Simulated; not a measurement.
# Bands of WS₂ along high-symmetry lines

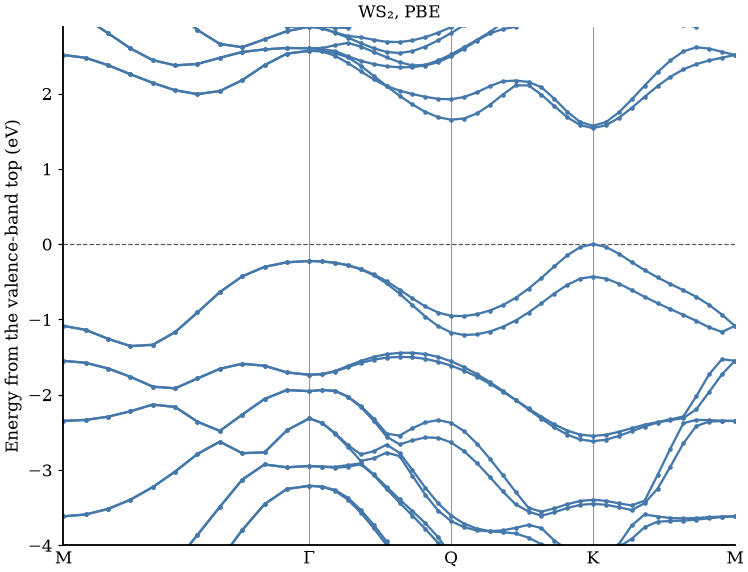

A single layer of WS₂ with a hexagonal cell, 3.1 Å from its lowest to its highest nuclei, a = 3.189 Å in the plane. The bands below were taken from a PBE calculation with spin–orbit coupling by the program (a plane-wave cutoff of 420 eV and 12 × 12 × 1 k-points). Dots are the computed points. Zero is the top of the valence band.

Both band edges lie at K on this path. The smallest gap on the path, 1.54 eV, is a vertical one to within 0.01 eV. PBE as a rule gives too small a gap, so the measured one is probably larger.

| point | highest filled (eV) | lowest empty (eV) | difference (eV) |
| --- | --- | --- | --- |
| M | −1.09 | 2.51 | 3.60 |
| Γ | −0.22 | 2.57 | 2.79 |
| Q | −0.95 | 1.65 | 2.60 |
| K | 0.00 | 1.54 | 1.54 |

Run time: 45 s on 4 threads of Arm Neoverse N1, shared host (SCF, fields at the nuclei and bands, PBE, spin-orbit, WS2, 3 atoms, k-mesh 12×12×1, cutoff 420 eV).
